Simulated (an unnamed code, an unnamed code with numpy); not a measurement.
# CaC2: band edges, effective masses and transport, part 3 of 3

How do electrons and holes move in CaC2? Find the band edges, their curvature and the transport coefficients against doping.

unnamed code; DFT PBEsol, scalar-relativistic, plane waves, PAW; PAW set soft_1.

So far. Step 5 (Bands over the whole zone): On this path the gap is indirect, 1.06 eV, with the valence top between Γ and M and the conduction bottom at X. The least direct gap is 2.17 eV. Step 8 (Curvature at the band edges): The refined gap is 1.055 eV, within a few meV of the value on the ground-state mesh.

### 9. Boltzmann transport at constant relaxation time

The bands are interpolated by star functions and summed on a fine mesh. With rigid bands and one relaxation time τ, the Seebeck coefficient is free of τ and the conductivities scale with it.

This step: DFT PBEsol, scalar-relativistic, plane waves, PAW; PAW set soft_1 (unnamed code with numpy post-processing).

This step gave:

```yaml
hole_density_of_states_mass_at_300_k: 3.86 m_e, all valleys
electron_density_of_states_mass_at_300_k: 0.848 m_e, all valleys; rough where light
gap_used: 1.055 eV
```

Rigid bands, constant relaxation time; rows that the mesh does not resolve are left out; y agrees with x. Transport, by row, the first 40 of 48 rows:

```tsv
T (K)	doping (cm^-3, + holes)	mu - E_VBM (eV)	S x (uV/K)	S z (uV/K)	sigma/tau x (1/(Ω m s))	sigma/tau z (1/(Ω m s))	kappa_e/tau x (W/(m K s))	kappa_e/tau z (W/(m K s))	S² sigma/tau x (W/(m K² s))	S² sigma/tau z (W/(m K² s))	R_H, B along z (cm³/C)	Lorenz number (1e-8 V²/K²)	conductivity mass (m_e)	minority/majority carriers	mean S with tau ~ 1/DOS (uV/K)
300	-1.00e21	1.468	-26.2	-25.5	4.75e19	7.93e19	3.43e14	5.72e14	3.27e10	5.15e10	-0.00391	2.41	0.485	4.20e-26	-15
300	-3.00e20	1.243	-56.2	-55.4	1.51e19	2.53e19	1.04e14	1.76e14	4.75e10	7.76e10	-0.0129	2.31	0.458	8.20e-22	-36.1
300	-1.00e20	1.141	-107.5	-103.4	5.10e18	8.88e18	3.27e13	5.70e13	5.89e10	9.50e10	-0.0386	2.14	0.443	1.30e-19	-74.4
300	-3.00e19	1.08	-188.5	-182.8	1.54e18	2.77e18	9.11e12	1.61e13	5.46e10	9.26e10	-0.13	1.96	0.434	4.50e-18	-146.4
300	-1.00e19	1.042	-275.9	-269.7	5.12e17	9.37e17	2.92e12	5.21e12	3.89e10	6.81e10	-0.39	1.88	0.431	5.80e-17	-230.2
300	-3.00e18	1.008	-377.1	-370.7	1.53e17	2.82e17	8.61e11	1.54e12	2.18e10	3.88e10	-1.3	1.85	0.43	7.40e-16	-329.9
300	-1.00e18	0.9787	-471	-464.5	5.11e16	9.43e16	2.86e11	5.11e11	1.13e10	2.04e10	-3.89	1.84	0.43	6.90e-15	-423.3
300	-1.00e17	0.9188	-669.1	-662.6	5.11e15	9.44e15	2.85e10	5.10e10	2.29e9	4.14e9	-38.9	1.83	0.43	7.00e-13	-621.2
300	1.00e17	0.1952	845.6	869.4	1.23e15	7.61e14	5.92e9	4.58e9	8.78e8	5.75e8	62.3	1.7	2.63	7.00e-13	827.1
300	1.00e18	0.1356	647.2	671	1.23e16	7.61e15	5.92e10	4.58e10	5.14e9	3.43e9	6.23	1.7	2.63	7.00e-15	628.7
300	3.00e18	0.1071	552.5	576.4	3.68e16	2.28e16	1.78e11	1.38e11	1.12e10	7.59e9	2.08	1.7	2.63	7.70e-16	534.2
300	1.00e19	0.0756	448.9	472.9	1.23e17	7.62e16	5.94e11	4.60e11	2.47e10	1.71e10	0.623	1.71	2.63	6.90e-17	430.8
300	3.00e19	0.0461	354.7	379.1	3.68e17	2.30e17	1.80e12	1.39e12	4.63e10	3.30e10	0.208	1.72	2.63	7.30e-18	337.2
300	1.00e20	0.0111	252.5	277.9	1.22e18	7.78e17	6.13e12	4.74e12	7.79e10	6.01e10	0.0623	1.76	2.62	5.70e-19	236.9
300	3.00e20	-0.0286	162.7	189.2	3.64e18	2.46e18	1.95e13	1.53e13	9.62e10	8.81e10	0.0208	1.86	2.61	4.10e-20	150.3
300	1.00e21	-0.1018	78.8	101.6	1.17e19	9.84e18	7.36e13	6.51e13	7.29e10	1.02e11	0.0062	2.12	2.54	7.20e-22	69.5
600	-1.00e21	1.463	-51.8	-50.8	4.73e19	7.88e19	6.61e14	1.10e15	1.27e11	2.04e11	-0.00391	2.33	0.487	2.40e-13	-30.8
600	-3.00e20	1.232	-105	-103.8	1.49e19	2.51e19	1.90e14	3.22e14	1.64e11	2.70e11	-0.0129	2.13	0.462	6.90e-11	-72.5
600	-1.00e20	1.117	-177.7	-174.2	5.04e18	8.66e18	5.98e13	1.03e14	1.59e11	2.63e11	-0.0386	1.98	0.451	1.90e-9	-135.8
600	-3.00e19	1.033	-272.2	-267.5	1.52e18	2.65e18	1.73e13	3.01e13	1.13e11	1.90e11	-0.129	1.89	0.446	3.30e-8	-225.2
600	-1.00e19	0.9699	-364.1	-358.9	5.07e17	8.90e17	5.69e12	9.91e12	6.72e10	1.15e11	-0.387	1.86	0.444	3.30e-7	-315.4
600	-3.00e18	0.9053	-466.8	-461.5	1.52e17	2.68e17	1.70e12	2.96e12	3.32e10	5.70e10	-1.29	1.85	0.443	3.90e-6	-417.6
600	-1.00e18	0.8479	-561.2	-555.9	5.08e16	8.92e16	5.67e11	9.87e11	1.60e10	2.76e10	-3.87	1.85	0.443	3.50e-5	-511.8
600	-1.00e17	0.7287	-757.4	-753.1	5.10e15	8.96e15	6.84e10	1.08e11	2.92e9	5.08e9	-38.5	2.13	0.443	0.0035	-709.5
600	1.00e17	0.4365	885.1	881.5	1.20e15	9.65e14	6.09e10	9.96e10	9.41e8	7.50e8	57.6	11	2.52	0.0035	628.5
600	1.00e18	0.3176	718.9	754.2	1.18e16	9.31e15	1.17e11	1.23e11	6.09e9	5.30e9	6.21	1.81	2.57	3.50e-5	699.3
600	3.00e18	0.2607	624.6	660.2	3.54e16	2.79e16	3.38e11	3.44e11	1.38e10	1.22e10	2.07	1.72	2.57	3.90e-6	607.4
600	1.00e19	0.1981	520.9	556.6	1.18e17	9.32e16	1.12e12	1.14e12	3.20e10	2.89e10	0.621	1.71	2.57	3.50e-7	504.1
600	3.00e19	0.1404	426.4	462.1	3.53e17	2.80e17	3.37e12	3.43e12	6.42e10	5.99e10	0.207	1.72	2.57	3.80e-8	409.7
600	1.00e20	0.0749	323.3	358.8	1.17e18	9.46e17	1.14e13	1.16e13	1.23e11	1.22e11	0.0621	1.74	2.57	3.20e-9	306.9
600	3.00e20	0.0089	230.6	265.7	3.50e18	2.93e18	3.50e13	3.64e13	1.86e11	2.07e11	0.0207	1.79	2.56	3.00e-10	214.7
600	1.00e21	-0.0867	135.1	167.8	1.13e19	1.08e19	1.25e14	1.41e14	2.07e11	3.03e11	0.00617	1.95	2.53	1.40e-11	119.3
900	-1.00e21	1.454	-76	-74.9	4.70e19	7.82e19	9.45e14	1.57e15	2.72e11	4.38e11	-0.00391	2.23	0.491	5.70e-9	-47.3
900	-3.00e20	1.212	-143.9	-142.3	1.47e19	2.48e19	2.69e14	4.52e14	3.05e11	5.02e11	-0.0129	2.03	0.467	4.30e-7	-104.7
900	-1.00e20	1.079	-225	-222.3	4.98e18	8.47e18	8.59e13	1.46e14	2.52e11	4.18e11	-0.0387	1.92	0.459	7.20e-6	-179.6
900	-3.00e19	0.9673	-323.5	-320	1.50e18	2.57e18	2.53e13	4.33e13	1.57e11	2.63e11	-0.129	1.87	0.455	1.00e-4	-275
900	-1.00e19	0.877	-416.2	-412.7	5.01e17	8.62e17	8.61e12	1.46e13	8.69e10	1.47e11	-0.387	1.9	0.454	9.70e-4	-367.1
900	-3.00e18	0.7826	-515.1	-512.9	1.52e17	2.62e17	3.35e12	5.17e12	4.04e10	6.89e10	-1.27	2.33	0.453	0.011	-468.7
900	-1.00e18	0.7028	-577.7	-586.3	5.57e16	9.51e16	3.18e12	3.86e12	1.86e10	3.27e10	-3.39	5.5	-	0.084	-553.6
900	-1.00e17	0.619	-478.7	-561.9	2.16e16	3.49e16	6.18e12	6.83e12	4.96e9	1.10e10	-7.26	27.3	-	0.73	-621.5
```

Mean of the diagonal. Table of Seebeck coefficient by p-type doping:

```tsv
p-type doping (cm^-3)	300 K (μV/K)	600 K (μV/K)	900 K (μV/K)
1.0e17	854	884	-402
1.0e18	655	731	264
3.0e18	560	636	589
1.0e19	457	533	570
3.0e19	363	438	484
1.0e20	261	335	382
3.0e20	172	242	288
1.0e21	86.4	146	189
```

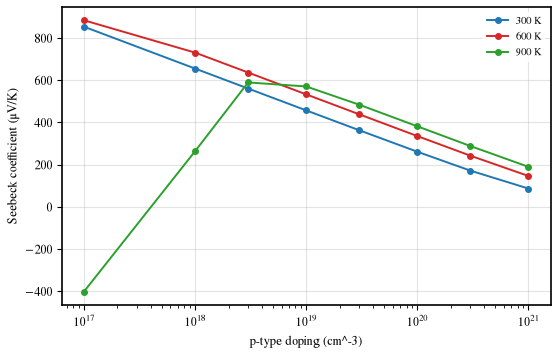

Seebeck coefficient against p-type doping.

The density of states has structure finer than the step of the table below, so its rows give means over 0.2 eV, whole bins alone (the curve runs from -1.5 to 2.54 eV). Peaks (eV: height): -1.24: 2.26, -0.54: 2.54.

Table of density of states by energy, zero at the valence-band maximum; means over each step:

```tsv
energy (eV)	density of states (states/eV/cell)
-1.4	1.00
-1.2	1.78
-1.0	1.88
-0.8	2.28
-0.6	2.43
-0.4	1.21
-0.2	0.687
0.0	0.217
0.2	0
0.4	0
0.6	0
0.8	0
1.0	0.00790
1.2	0.0936
1.4	0.157
1.6	0.210
1.8	0.260
2.0	0.312
2.2	0.366
2.4	0.422
```

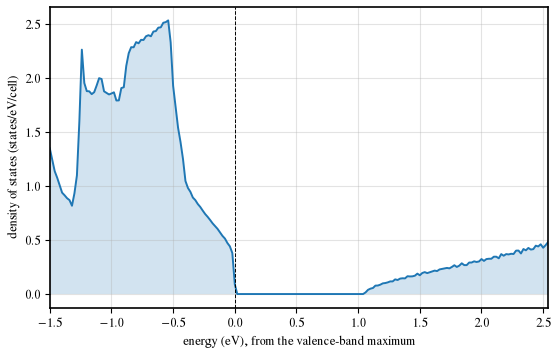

Density of states against energy.

The hot, lightly doped rows show conduction by both carriers. Its onset is set by the gap, which a semilocal level does not get right.

Settings: bands on 16×16×16 points, 2114 star functions (5 a point), sums on 96×96×112; no shift of the gap.

The thermal density-of-states mass of electrons, 0.85 mₑ, agrees with 0.83 mₑ from the curvature and the valley count.

### 10. What came out

- gap: 1.055 eV, indirect
- valence-band maximum: Γ–M at 0.81
- conduction-band minimum: X
- electron masses (mₑ): 0.307, 0.33, 1.42
- electron valleys: 2
- hole masses (mₑ): 2.23, 2.23, 2.75
- hole valleys: 2
- Seebeck coefficient at 300 K, n-type 1e19 cm⁻³ (x, y, z): -276, -276, -270 µV/K
- Seebeck coefficient at 300 K, p-type 1e19 cm⁻³ (x, y, z): 449, 449, 473 µV/K

**Reading.** CaC2 has an indirect gap of 1.06 eV at this level, from Γ–M at 0.81 to X, with conductivity masses of 0.43 mₑ (from the curvature) for electrons and 2.4 mₑ for holes. The conduction valley is strongly anisotropic: its heaviest mass is 4.6 times its lightest. At 1e20 cm⁻³ and 300 K the power factor over τ is about equal for electrons and holes. At low doping and high temperature, carriers excited across this gap cut the Seebeck coefficient and raise the Lorenz number. Between 1e17 and 1e18 cm⁻³ the Seebeck coefficient of holes falls by 198 µV/K, the (k/e) ln 10 = 198 µV/K a decade of a non-degenerate gas. Semilocal functionals usually give gaps that are too small, and light masses that are too light along with them. Principal masses come from a fit over all directions and scatter against single directions by up to about 15 % where the bands are not parabolic. The PAW files were made for PBE, whichever functional acts on the valence electrons.

Wall times in the study that this comes from, which may hold more runs than are used here (unnamed code, PBEsol, CaC2, 3 atoms, cutoff 420 eV), all on 4 threads of Arm Neoverse V1, shared host:

| run | k-mesh | dense mesh | runs | wall time |
| --- | --- | --- | --- | --- |
| SCF | 6×6×6 | – | 1 | 0.56 s |
| cell relaxation | 10×10×10 | – | 2 | 4.5 to 7.5 s each |
| SCF, dense-mesh levels and bands, from a saved state | 10×10×10 | 16×16×16 | 1 | 3.8 s |
| SCF and states at listed k-points, from a saved state | 10×10×10 | – | 3 | 1.6 to 2.5 s each |

Each time is that of one step. Some steps read the files of earlier runs, which need not all be listed here.

[Launcher and loader lines and one remark on files are left out of these logs.]

[Logs are printed without paths, hosts, clocks, repeated set-up lines and the standing remarks that a program may print on its own settings, such as how far it seeks lower states.]

[Hosts, paths, dates, database ids (printed as entryN), source tags and the programs' standing remarks are cut or masked in the printed files.]
